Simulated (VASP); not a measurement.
# Electronic density of states of InSe

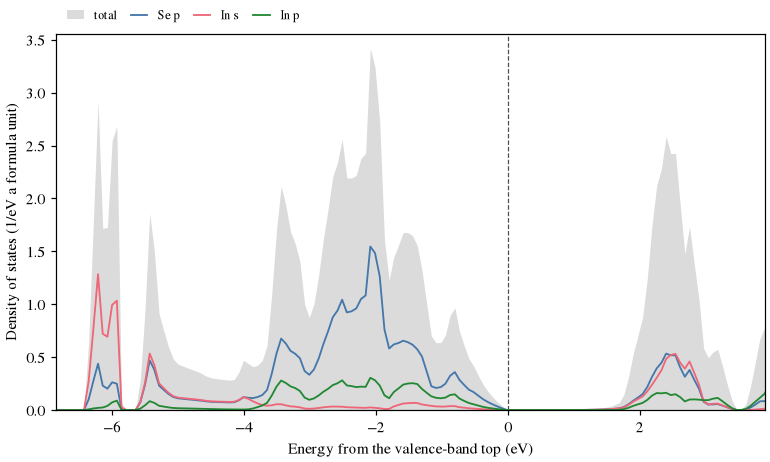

InSe (space group P6₃/mmc, No. 194), with a = 4.045 Å and c = 17.339 Å. Calculated in VASP with the r²SCAN functional (9 × 9 × 2 k-points). The cell was relaxed with r²SCAN. Zero is the top of the valence band.

On the mesh of the run the filled and the empty states are 0.90 eV apart. From about −5.6 eV up to zero the filled states follow one another without a break and hold 6 electrons a formula unit; taken together they are mainly Se p (about 35 %). The next group, from −6.4 to −5.9 eV, holds 1 electron: mainly In s (about 40 %). The run's other 12 electrons a formula unit lie deeper. Gaps from r²SCAN tend to be too small. Just above the gap the states are so sparse that the curve seems empty up to about 1.5 eV. The curves by orbital and the shares of the total count only what lies inside spheres round the atoms; the rest lies between them. The run leaves out spin–orbit coupling, which for In splits and shifts bands noticeably.

Measured cost: 2.5 min on 4 MPI ranks of Intel Xeon 6975P-C (Granite Rapids), shared host (VASP, SCF and DOS, r2SCAN, InSe, 8 atoms, k-mesh 9×9×2, cutoff 400 eV).
